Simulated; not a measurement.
# TiAl₂ in the zone of its parent lattice

TiAl₂ (space group I4₁/amd, No. 141), with a = 3.949 Å and c = 24.153 Å. The primitive cell is 12 times as large as that of a simpler lattice with one atom a cell, if the elements that take turns on its sites are counted as one. The map shows how much of each wave vector k of the small cell the states hold. For this picture levels are drawn 120 meV wide (full width at half height); bright means much weight. Taken from an r²SCAN calculation by the program (a plane-wave cutoff of 500 eV and 12 × 12 × 12 k-points). Zero is the Fermi level. Labels are those of the small cell's zone, taken as ideal and cubic; the true cell departs from that a little, so points that a cubic lattice makes alike can differ here.

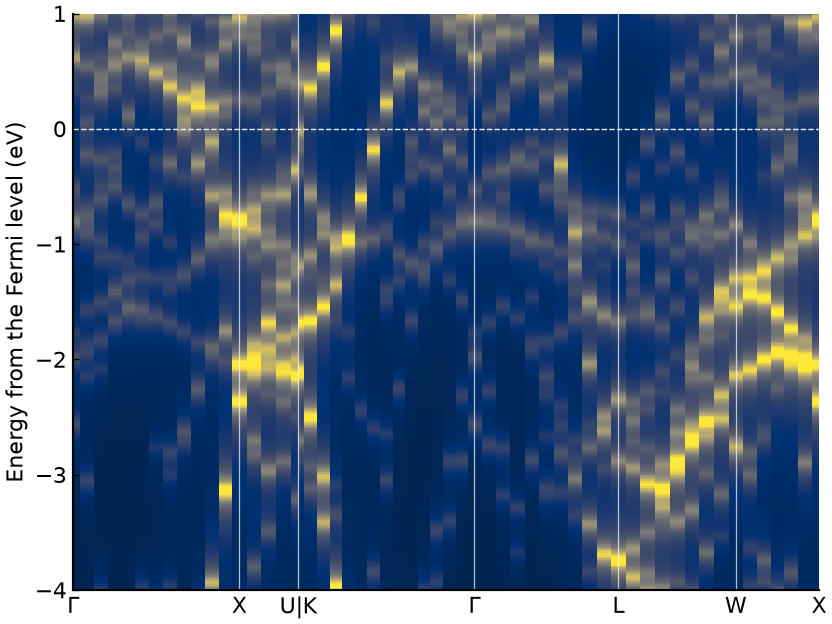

Between −4.0 eV and the Fermi level, under 1 % of the weight lies in levels that hold at least 0.8 of a state (levels at one energy counted together), and 78 % in levels under half. In this range no band of the simple lattice runs through unbroken. Deeper bands aren't counted, and may be mixed less or more.

Spin–orbit coupling is left out. The run says nothing on whether this crystal structure is the stable one.

Run time: 7.4 min on 2 threads of Arm Neoverse V1, shared host (SCF, states at listed k-points, bands and DOS, r2SCAN, TiAl2, 12 atoms, k-mesh 12×12×12, cutoff 500 eV, dense mesh 18×18×18).
